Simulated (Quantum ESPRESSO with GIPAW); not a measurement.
# Parts of the ³³S shielding in CH₄N₂S

CH₄N₂S, orthorhombic, space group Pmc2₁ (No. 26). Shieldings were computed by the GIPAW method with PBEsol in Quantum ESPRESSO, after the atoms had been relaxed in the given cell. The method adds up four parts: the currents of the core electrons, of the valence electrons as smooth waves, and two corrections for what these waves miss close to the nucleus, one diamagnetic and one paramagnetic.

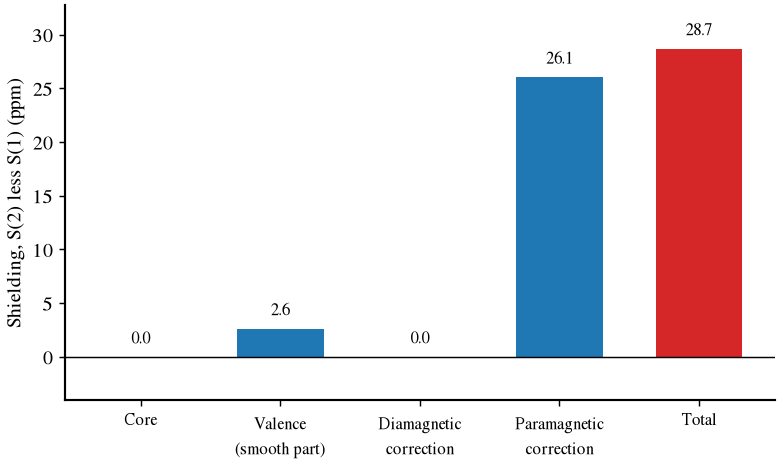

```
site       neighbours   core  valence  diamagnetic corr. paramagnetic corr. shielding (ppm)
S(1)  one C at 1.72 Å  978.8     19.9               −5.4              −574.6            418.7
S(2)  one C at 1.72 Å  978.8     22.5               −5.4              −548.6            447.4
```

S(2) is shielded by 28.7 ppm more than S(1). Most of this, 26.1 ppm, comes from the paramagnetic correction. The core part is that of the free atom and so the same on both. Paramagnetic currents need empty states that the field can mix in, so they answer to bonding far more than diamagnetic ones do. Whether CH₄N₂S takes this structure at room conditions isn't tested here.

Wall times in the study that this comes from, which may hold more runs than are used here (PBEsol, H4CSN2, 32 atoms, k-mesh 3×4×3, cutoff 55 Ry), all on 4 MPI ranks of Arm Neoverse V2, shared host:

| program | run | wall time |
| --- | --- | --- |
| Quantum ESPRESSO | SCF | 76 s |
| Quantum ESPRESSO's gipaw.x | NMR shieldings | 15 min |

Each time is that of one step. Some steps read the files of earlier runs, which need not all be listed here.

[This study's Quantum ESPRESSO runs used a patched development version (8.0dev).]
